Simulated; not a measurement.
The site moment computed for GdSi2Ag2, space group I4/mmm.

Level of theory: PBEsol with U = 6 eV on Gd f; plane-wave spin-polarised DFT, collinear, default PAW files, self-consistent single point. Run with cutoff 420 eV, 7×14×14 k-mesh, Fermi-Dirac occupations, smearing width 0.1 eV, search for lower states off, initial order antiferro q=(1/2,1/2,1/2) +-, supercell matrix ([2, 0, 0], [1, 1, 0], [1, 0, 1]), start orbitals atoms, PAW set soft 2, starting moments 7 -7 0 0 0 0 0 0 0 0 μB. The program's warnings: filled band counts differ across k points. Functional: PBEsol with U = 6 eV on Gd f. The state is antiferromagnetic and need not be the lowest. The cell is a database entry; whether it is the phase that this substance takes at low temperature was not checked, so the results belong to this structure alone. The program's own search for lower states was off in the run that this rests on. The 4f shell is half filled, so it carries no orbital moment to first order.

The database entry behind the starting cell has ideal inner coordinates that were not refined, so it need not match the best structure at ambient conditions.

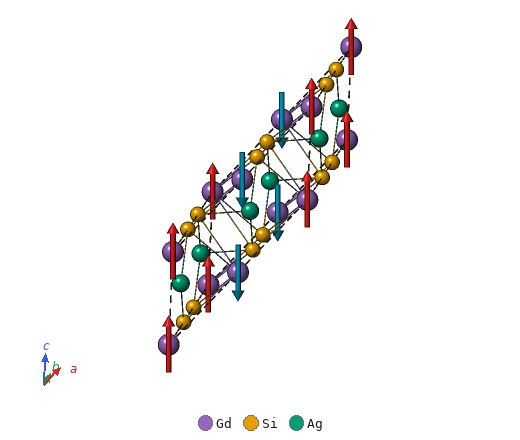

Site moment as arrows, the longest 7.11 μB. Up and down stand for the sign. Arrows give size and sign along the axis of quantisation, drawn up and down the page. The two directions have two colours. Bonds to atoms that aren't drawn are left out. Some periodic images of atoms are drawn too.

**Question.** What does this show?

By Hund's rule a half-filled 4f shell holds seven parallel spins, so Gd carries about 7 μB. Opposed moments of equal size cancel, so the cell has no net moment. Symmetry leaves 3 kinds of site among the 10 atoms, and equivalent atoms carry values of equal size. Of the site moment by atom, the largest in size is 7.11 μB, on Gd1.

Site moment by atom:

| atom | site moment (μB) |
| --- | --- |
| Gd1 | 7.11 |
| Gd2 | -7.11 |
| Si3 | 0.02 |
| Si4 | -0.02 |
| Si5 | 0.02 |
| Si6 | -0.02 |
| Ag7 | 0.00 |
| Ag8 | 0.00 |
| Ag9 | 0.00 |
| Ag10 | 0.00 |

The run (SCF, PBEsol+U, spin-polarised, GdSi2Ag2, 10 atoms, k-mesh 7×14×14, cutoff 420 eV) took 70 s on 4 threads of Arm Neoverse V1, shared host.

[Hosts, paths, dates, database ids (printed as entryN), source tags and the programs' standing remarks are cut or masked in the printed files.]

[Where a cell is said to come from a database of computed structures, the database is the Materials Project.]
